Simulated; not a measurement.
# The hydrogen interstitial H_i (bond centre, by O) in HfO2 (P2_1/c) at charge 0, part 2 of 2

Wanted: the geometry of H_i (bond centre, by O) at charge 0 in HfO2 (P2_1/c), and the states that it brings. We take a cell of 24 host atoms with 1 H put in.

Plane-wave PAW DFT, PBEsol; relaxation and single points of a defect supercell.

So far: The structure; Relaxing the atoms, PBEsol.

## (2) Relaxing the atoms, PBEsol (continued)

Level of this step: plane-wave PAW DFT, PBEsol; relaxation of all atoms of a defect supercell; PAW set soft_1.

Step by step (22 of 24):

```tsv
step	energy less that of the first step (eV)	largest force component (eV/Å)
1	0.0000	28.4292
2	-7.1888	8.6307
3	-9.2081	2.6013
4	-9.6436	1.3457
5	-9.8657	1.5579
6	-10.1899	0.9861
8	-10.5256	0.4033
9	-10.5596	0.7052
10	-10.6311	0.3540
11	-10.6932	0.2869
12	-10.7198	0.2783
13	-10.7402	0.2012
14	-10.7605	0.2855
15	-10.8277	1.6020
16	-10.9560	0.6073
17	-11.1618	0.3336
19	-11.2319	0.7987
20	-11.2381	0.3650
21	-11.2357	0.3131
22	-11.2732	0.0893
23	-11.2734	0.0677
24	-11.2750	0.0282
```

Relaxation step 21 was tried and not accepted.

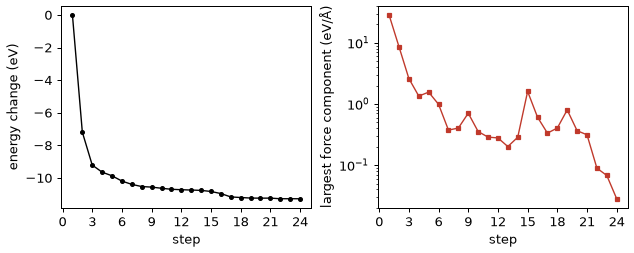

Energy and largest force along the relaxation.

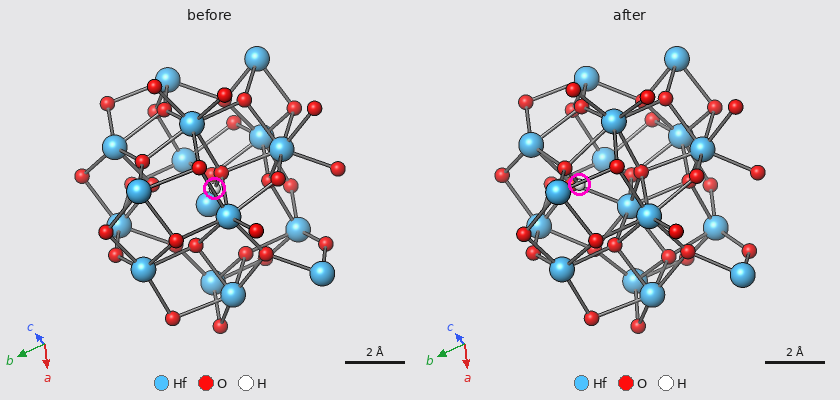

Before and after: the atoms that start within 5 Å of the centre. H25, which moves most, is ringed if it is among them.

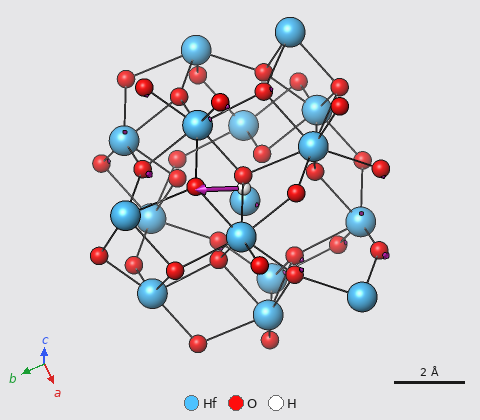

Displacements in the relaxation from the typed sites near the centre, scaled, the mean shift taken out; the longest in the cell stands for 2.08 Å.

The atoms that moved most (Å, from the sites as typed, ahead of the random displacement, the mean shift of all atoms taken out):

```tsv
atom	dx	dy	dz	length
H25	0.979	-1.755	0.544	2.082
O20	-0.144	0.301	0.161	0.371
O17	-0.005	0.168	-0.119	0.206
O15	-0.192	0.060	0.002	0.201
Hf4	-0.055	0.119	-0.114	0.174
Hf5	-0.088	0.130	0.016	0.158
O21	-0.118	0.001	0.094	0.151
O12	-0.035	0.131	-0.056	0.147
```

The relaxed structure:

```xyz
25
Lattice="-0.8782 5.1775 5.1973 4.2179 0.0000 5.1957 5.0961 5.1775 -0.0016" Properties=species:S:1:pos:R:3 pbc="T T T"
Hf    0.7963    2.4452    3.6515
Hf    4.9443    7.6071    8.8530
Hf    8.0689    4.9808    4.0788
Hf    2.9456    5.0796    3.9989
Hf    3.3513    2.9465    1.5303
Hf    7.5883    8.0266    6.7108
Hf    5.5596    5.4996    6.2427
Hf    0.3121    5.4841    6.2312
O     6.4745    3.9236    5.0751
O     1.4700    3.9098    5.0774
O     2.3557    1.2920    2.6619
O     6.5559    6.5661    7.8396
O     7.0321    6.5945    5.2639
O     1.9126    6.5991    5.2553
O     1.6777    3.9904    2.4945
O     6.0426    9.1771    7.6548
O     0.0711    1.9210    1.6505
O     4.2562    7.0208    6.9075
O     4.5828    4.4426    0.8241
O     3.5829    4.6421    6.1834
O     4.0477    3.4363    3.5172
O     8.2946    8.5730    8.6574
O     4.7627    5.9982    4.2904
O     3.8578    5.9864    9.4727
H     3.2262    5.4969    6.5537
```

The largest force component ends at 0.0282 eV/Å, within the tolerance of 0.03 eV/Å. The energy fell by 11.27 eV, counted from the randomly displaced start.

Neighbours of H25 at the end:

```tsv
atom	distance (Å)
O20	0.998
O18	1.873
O14	2.151
Hf7	2.354
O11	2.389
Hf4	2.604
Hf5	2.738
Hf6	2.752
O23	2.781
O10	2.790
```

Among the atoms that came to bonding distance: O20–H25 1.00 Å (from 3.27).

## (3) Single point

Defect states can disperse in a cell of this size, so the energy is taken again at a 2×2×2 shifted mesh, on the relaxed structure. This run also reports how far each state near the gap is spread, and the spin density at the nuclei.

The sampling is now a 2×2×2 shifted mesh.

q0_M1.point/input.yaml

```yaml
crystal:
  checkpoint: "../q0_M1.relax.run"
  host: checkpoint
basis:
  ecutwfc: 420
  xc_grid: 2
hamiltonian:
  xc: pbesol
  pseudopotentials: { kind: paw, paw: { folder: soft_1 }, xc_functional: pbe }
kpoints:
  mp_grid: { grid: [2, 2, 2], shift: [0.5, 0.5, 0.5] }
magnetization:
  spin_polarized: true
  initial_magnetization: 1
  spin_locking: { lock_magnetization: hard }
scf:
  occupations: { method: fermi_dirac, width: 0.01 }
  max_iter: 100
output:
  forces: true
  eigenvalues: true
  charged_corrections:
    epsilon: [[5.04, 0.0, 0.14], [0.0, 5.07, 0.0], [0.14, 0.0, 4.75]]
    static_epsilon: [[20.65, 0.0, 1.35], [0.0, 18.84, 0.0], [1.35, 0.0, 15.26]]
    defect_position: [0.959264, 0.197493, 0.44044]
  eigenstates: { localisation: true }
  populations: true
  efg: {}
checkpoint:
  read: "../q0_M1.relax.run"
  write: "../q0_M1.point.run"
  compress: false
  write_wavefunctions: false
  write_every: 100000
```

Launch:

```
> dft run input.yaml --threads 4 --pin off --max-ram 15073MiB --backend cpu --events-out ev --progress --plain --runs-dir out
```

Numbers of over 12 decimals in the logs are rounded to 6 here.

The log of the run:

```text
[...]
crystal.checkpoint: the structure is that of <dir>, a `relax` run, at its step 24: its result, under pbesol at a charge of 0 e; 25 atoms read, 0 with a starting moment; crystal.structure_sha256 for this input is
Hf: output.efg is read without spin–orbit coupling, which moves field gradients at and beside such atoms by some per cent and up to a factor of two; PAW files take it under magnetization.noncollinear and magnetization.spin_orbit
[...]
Crystal: 25 atoms, lattice volume = 274.249 Å³
Basis set: ecut = 420 eV, 5373 PW (Γ), exchange–correlation on 100×90×100 points (8 copies of the dense FFT grid, shifted against one another)
Bands: 184, of which v1, the nominal top of the filled ones, is band 153 counted from 1 (152 counted from 0)
Symmetry: 1 space group operations
[...]
k-points: 4 of 8 (time reversal used)
[...]
Stability of the state it starts from, as read at its close in the collinear treatment: not read negative (Ritz values of 1 − χ₀K, real part plus size of imaginary part, from 1.1 to 1.3, by its mixing steps under no symmetry); [...]
Starting moments: Σ|m| = 1 μB on 25 of 25 sites; this step starts from the density that it was given
[...]
iter 1 solved again at ethr=9.15e-6 eV; its pass at ethr=3.10e-3 eV (dr2=2.79e-2 eV) is discarded
[...]
SCF iter  10: F=-133821.637391 eV  HF=-133821.637391 eV  |F-HF|=1.01e-8  |Δ(HF+E_count)|=   9.72e-9  Δρ=9.20e-7 (↑8.98e-7 ↓9.20e-7)  dr2=8.01e-9  dr2_m=3.96e-11  M=1.000 μB ∫|m|=1.040 μB  ethr=5.08e-12  ⟨swp⟩=4.5  Hψ=4403  notcnv=0
SCF 1 converged in 10 iterations: F = -133821.637391 eV  dr2 = 8.01e-9
[...]
SCF converged after 10 iterations
[...]
Magnetization: 1.0000 μB (153.0000 up, 152.0000 down)
Absolute magnetization: 1.0514 μB (∫|ρ↑−ρ↓|, with the PAW one-centre terms)
[...]
Per-site moments (μB) at R_I (Å): [(0.025240, 0.848903), (0.028986, 0.843598), (0.012729, 0.836743), [... 22 left out ...]
Free energy (F): -133821.637391 eV
[...]
Internal energy: -133821.637390 eV  (E = F + TS)
E sigma→0 (E₀):  -133821.637390 eV
Entropy (-TS):   -0.000001 eV (-0.000 meV/atom)
Fermi energy:    17.244432 (↑ 17.342591, ↓ 15.072680) eV
[...]
--- Forces (eV/Å), atoms counted from 1 ---
  atom   1  Hf    -0.19663055    -0.18612063     0.11262919
  atom   2  Hf    -0.00181282     0.16704905    -0.00790976
  [... 2 atoms left out ...]
  atom   5  Hf     0.26246827    -0.15551201    -0.03338303
  [... 2 atoms left out ...]
  atom   8  Hf     0.15365861    -0.18840522    -0.01565150
  atom   9  O     -0.11537775    -0.13708541    -0.00170807
  [... 1 atom left out ...]
  atom  11  O     -0.08326691     0.06496621    -0.06517695
  [... 2 atoms left out ...]
  atom  14  O      0.00871833     0.10750631    -0.06740132
  atom  15  O      0.21715758     0.20986061     0.05953375
  [... 2 atoms left out ...]
  atom  18  O     -0.05538292     0.00816601     0.16575495
  atom  19  O     -0.10326120    -0.13485009    -0.08479679
  [... 5 atoms left out ...]
  atom  25  H     -0.00950994     0.00181865     0.04934575
  max |Σ_I F_I| component: 2.76e-6 eV/Å
--- PAW observables at the nuclei: V_zz in 10²¹ V/m², potentials from the cell's mean, atoms counted from 1 ---
  [... 2 lines on atoms farther from the defect left out ...]
  atom   2  Hf V_zz =   +12.663377   η = 0.0468   by run symmetry: allowed
            electrostatic potential = -14184.597214 V   contact ρ = 8663418.892871 e/Å³   contact ρ_s (e/Å³): all electrons +0.754014, valence +0.766549
  [... 4 lines on atoms farther from the defect left out ...]
  atom   5  Hf V_zz =   -10.770186   η = 0.8837   by run symmetry: allowed
[...]
atom   8  Hf V_zz =   +17.525399   η = 0.6321   by run symmetry: allowed
[...]
atom   9  O  V_zz =    -1.213822   η = 0.6881   by run symmetry: allowed
[...]
atom  11  O  V_zz =    -1.462011   η = 0.5941   by run symmetry: allowed
[...]
atom  14  O  V_zz =    -1.285070   η = 0.9561   by run symmetry: allowed
[...]
atom  15  O  V_zz =    -1.084972   η = 0.3511   by run symmetry: allowed
[...]
atom  18  O  V_zz =    +1.574545   η = 0.8184   by run symmetry: allowed
[...]
atom  19  O  V_zz =    -1.445544   η = 0.5348   by run symmetry: allowed
[...]
atom  25  H  V_zz =    +3.246153   η = 0.0371   by run symmetry: allowed
[...]
--- Band table (eV; the first three rows and the last of 8) ---
[...]
[... further k-points left out ...]
--- Löwdin populations: 25 sites ---
  site symbol       q [e]    m [muB]
     0     Hf     24.6573     0.0747
     1     Hf     24.6608     0.0879
  [... 2 atoms left out ...]
     4     Hf     24.7566     0.2463
  [... 2 atoms left out ...]
     7     Hf     24.6661     0.0571
     8      O      6.6350     0.0021
  [... 1 atom left out ...]
    10      O      6.6615     0.0038
  [... 2 atoms left out ...]
    13      O      6.6684     0.0025
    14      O      6.6226     0.0171
  [... 2 atoms left out ...]
    17      O      6.6488    -0.0026
    18      O      6.5977     0.0096
  [... 5 atoms left out ...]
    24      H      0.6264     0.0029
  spilling = 0.002734 (of n_electrons = 305.000000)
```

The job ended after 26 s (4 threads of Arm Neoverse V2, shared host; peak memory 1.4 GiB; 100 s of CPU time).

Reading the cycles: dr2 is the Hartree energy of the density residual (eV), the measure of convergence; HF is the Harris–Foulkes estimate of the energy, which meets the free energy F at convergence.

Under PBEsol at a 2×2×2 shifted mesh the largest force component on this structure is 0.36 eV/Å, so it isn't at rest in these settings.

States next to the filling edge at the first k-point, on the run's own zero (eigenstates.tsv). The participation number counts the atoms that a state is spread over, of 25; bands count from 0.

```tsv
spin	band	energy (eV)	occupation	participation	largest share on	share
down	146	12.224	1.00	14.9	O19	0.11
down	147	12.306	1.00	15.7	O23	0.10
down	148	12.374	1.00	12.4	O17	0.15
down	149	12.458	1.00	10.7	O23	0.22
down	150	12.572	1.00	10.2	O24	0.19
down	151	12.888	1.00	8.9	O23	0.17
down	152	17.354	0.00	13.9	Hf5	0.15
down	153	17.663	0.00	15.8	Hf6	0.13
down	154	17.772	0.00	12.0	Hf6	0.18
down	155	17.934	0.00	16.9	Hf8	0.12
down	156	18.161	0.00	13.7	Hf4	0.18
up	147	12.295	1.00	15.6	O18	0.10
up	148	12.359	1.00	12.6	O17	0.14
up	149	12.443	1.00	11.0	O23	0.22
up	150	12.558	1.00	10.2	O24	0.19
up	151	12.876	1.00	8.8	O23	0.18
up	152	17.024	1.00	12.7	Hf5	0.15
up	153	17.578	0.00	17.0	Hf6	0.12
up	154	17.677	0.00	13.2	Hf7	0.18
up	155	17.855	0.00	16.3	Hf8	0.12
up	156	18.043	0.00	14.3	Hf4	0.17
up	157	18.239	0.00	16.2	Hf4	0.11
```

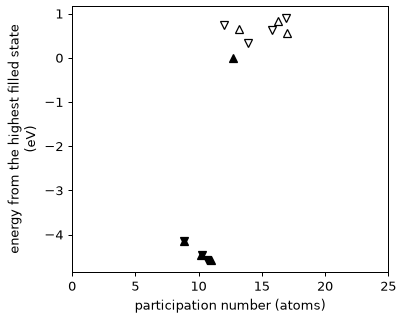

States next to the filling edge at the first k-point: energy against spread. Filled marks are occupied, open marks empty; triangles up and down are the spins.

Under PBEsol at the first k-point of a 2×2×2 shifted mesh, the highest filled state is spin up, spread over 13 of 25 atoms, and the lowest empty one, 0.33 eV above it, is spin down, spread over 14 of 25 atoms.

Valence electrons by atom (Löwdin), nearest atoms first, with the excess over far atoms of the same element, which can also hold differences between inequivalent host sites (the log counts sites from 0):

```tsv
atom	distance from the centre (Å)	electrons	excess
O14	1.05	6.668	0.043
Hf5	1.16	24.757	0.086
H25	2.08	0.626	-
O11	2.14	6.661	0.036
O18	2.22	6.649	0.023
O9	2.25	6.635	0.010
Hf8	2.62	24.666	-0.004
O19	2.79	6.598	-0.028
```

The largest moments in the atoms' spheres: Hf5 0.08, Hf7 0.06, Hf4 0.05, Hf2 0.03, Hf1 0.03, O15 0.02 μB.

Isotropic hyperfine couplings from the contact spin densities (Fermi contact term with core polarisation, no dipolar part), the largest:

```tsv
atom	isotope	distance from the centre (Å)	contact spin density (e/Å³)	A (MHz)
Hf2	177Hf	2.82	0.754	20.3
Hf1	177Hf	3.68	0.706	19.0
Hf5	177Hf	1.16	-0.678	-18.2
Hf4	177Hf	3.04	0.484	13.0
Hf7	177Hf	3.76	-0.454	-12.2
Hf3	177Hf	3.57	0.410	11.0
Hf6	177Hf	4.46	0.317	8.5
O19	17O	2.79	0.0612	-5.5
H25	1H	2.08	0.00606	4.0
O15	17O	2.93	0.0205	-1.8
```

## (4) A series in k-mesh

q0_M1.s0/input.yaml, as its differences from q0_M1.point/input.yaml of step 3:

```diff
@@ -10,3 +10,3 @@
 kpoints:
-  mp_grid: { grid: [2, 2, 2], shift: [0.5, 0.5, 0.5] }
+  mp_grid: { grid: [1, 1, 1] }
 magnetization:
@@ -25,8 +25,5 @@
     defect_position: [0.959264, 0.197493, 0.44044]
-  eigenstates: { localisation: true }
-  populations: true
-  efg: {}
 checkpoint:
   read: "../q0_M1.relax.run"
-  write: "../q0_M1.point.run"
+  write: "../q0_M1.s0.run"
   compress: false
```

Single points on the same structure, on Arm Neoverse V2, shared host:

```tsv
setting	threads	energy less the last (eV)	largest force (eV/Å)	SCF cycles	time	peak memory (GiB)
1x1x1 Gamma	4	0.7707	0.588	11	4.1 s	0.66
1x1x1 quarter point	4	-0.0945	0.028	2	2.8 s	0.82
1x1x1 zone corner	4	-0.7932	0.315	9	3.7 s	0.77
2x2x2 Gamma	4	0.0052	0.403	9	17 s	1.6
3x3x3 Gamma	4	0.0000	0.392	10	75 s	1.9
```

From the caveats of place-levels on the PBEsol run of this state at a 2×2×2 shifted mesh, each cut to its opening words:

- charge 0 (1 μB): its alignment with the host at atomic sites is doubtful: a part of the defect, H at [0.7363, 0.5250, 0.3254], stands 2.08 Å off the defect's place or the [...]
- charge 0 (1 μB): its alignment with the host at atomic sites is doubtful: the mean over the far sites moves by +0.1701 eV from their farther parts to their nearer, more than [...]

## (5) Results

```
charge                                                                 : 0
total moment                                                           : 1.00 μB, locked in the input
energy gained in the first finished relaxation of this state as set up : 11.27 eV, from the start as set up
largest displacement from the places given at the start                : 2.08 Å
neighbours of H25                                                      : O 1.00, O 1.87, O 2.15, Hf 2.35, O 2.39, Hf 2.60 Å
highest filled state at the first k-point                              : spin up, spread over 13 of 25 atoms
lowest empty state at the first k-point                                : 0.33 eV above it, spin down, spread over 14 of 25 atoms
```

What this shows: At charge 0 the cell relaxes by 11.27 eV from its start (a figure that depends in part on that start) in its first finished relaxation; after the last one (PBEsol) atoms stand up to 2.08 Å from the places given at the start; at the first k-point the highest filled state is spread over 13 of 25 atoms and the lowest empty one lies 0.33 eV above it. place-levels (PBEsol) holds charge 0 at 1 μB, and puts (+1/0) at 4.21 eV (no change of the lowest state) and (0/−1) at 1.83 eV (no change of the lowest state) above the valence top, with a gap of 4.07 eV. The energy fell by 11.275 eV from the randomly displaced start; against the sites as typed, H25 ends farthest off, by 2.08 Å, once the mean shift is taken out. H25 ends 2.08 Å from where it was put, so the defect's name tells the start alone. Under PBEsol the spin or a carrier reads as spread out; as far as it is, those hyperfine couplings shrink as the cell grows and aren't those of a centre alone. Keep in mind: the images are only 6.7 Å apart; PBEsol makes the gap too small and tends to spread out bound carriers; spin–orbit coupling, which can matter with heavy atoms, is left out; force components of up to 0.36 eV/Å remain in a run at the final settings.

[Logs are printed without paths, hosts, clocks, repeated set-up lines and the standing remarks that a program may print on its own settings, such as how far it seeks lower states.]

[Hosts, paths, dates, database ids (printed as entryN), source tags and the programs' standing remarks are cut or masked in the printed files.]

[A defect's name tells the site on which it was built; relaxed atoms can leave that site.]

[For some hosts the program warned that the k-mesh of the response run may be too coarse for force constants and the static dielectric constant; such warnings are not shown here.]
